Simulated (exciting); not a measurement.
# X-ray absorption near the B K edge of BAsO₄ from the Bethe–Salpeter equation

BAsO₄, tetragonal, space group I4̄ (No. 82); a = 4.458 Å and c = 6.796 Å. The absorbing B atom has four O at 1.49 Å as nearest neighbours. The B K edge comes from the Bethe–Salpeter equation on LDA bands in exciting, an all-electron program, with 25 empty bands on 3 × 3 × 4 k-points and a Lorentzian half width of 0.45 eV. The legend names which part of the interaction between the excited electron and the core hole is kept.

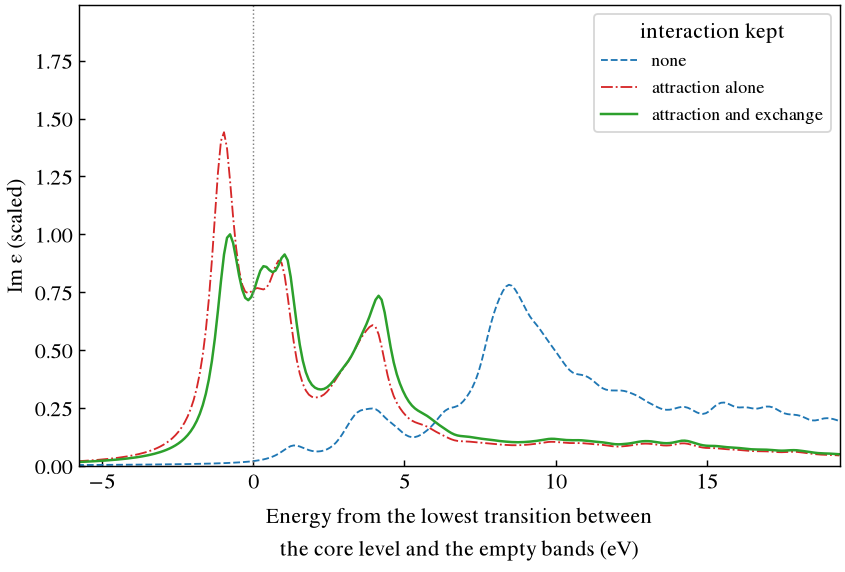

In the range drawn the curve without any interaction is highest at 8.5 eV, the one with the full interaction at −0.8 eV. Of the absorption drawn, the part below 3 eV rises from 5 to 55 %: the attraction between the electron and the hole moves weight down. The maximum at −0.8 eV lies under the onset: there the electron is bound to the core hole. On 36 k-points such energies aren't converged. The exchange part pushes the other way: without it the part below 3 eV would be 62 %. Fine structure above the first lines is partly a ripple of the mesh. The computed onset is no measured edge energy, so only energy differences are shown.

Wall times in the study that this comes from, which may hold more runs than are used here (exciting, LDA, LAPW, BAsO4, 6 atoms), on shared hosts:

| run | k-mesh | empty bands | hardware | runs | wall time |
| --- | --- | --- | --- | --- | --- |
| SCF | 4×4×4 | – | 2 MPI ranks of Arm Neoverse V1 | 2 | 7.7 to 8.2 min each |
| core-level BSE | 3×3×4 | 25 | 2 MPI ranks of Arm Neoverse V1 | 1 | 28 min |
| independent-particle core spectrum, from stored matrix elements | 3×3×4 | 25 | 2 threads of Arm Neoverse V1 | 1 | 1.5 s |
| core-level BSE without exchange, from stored matrix elements | 3×3×4 | 25 | 2 threads of Arm Neoverse V1 | 1 | 7.5 s |

Each time is that of one step. Some steps read the files of earlier runs, which need not all be listed here.
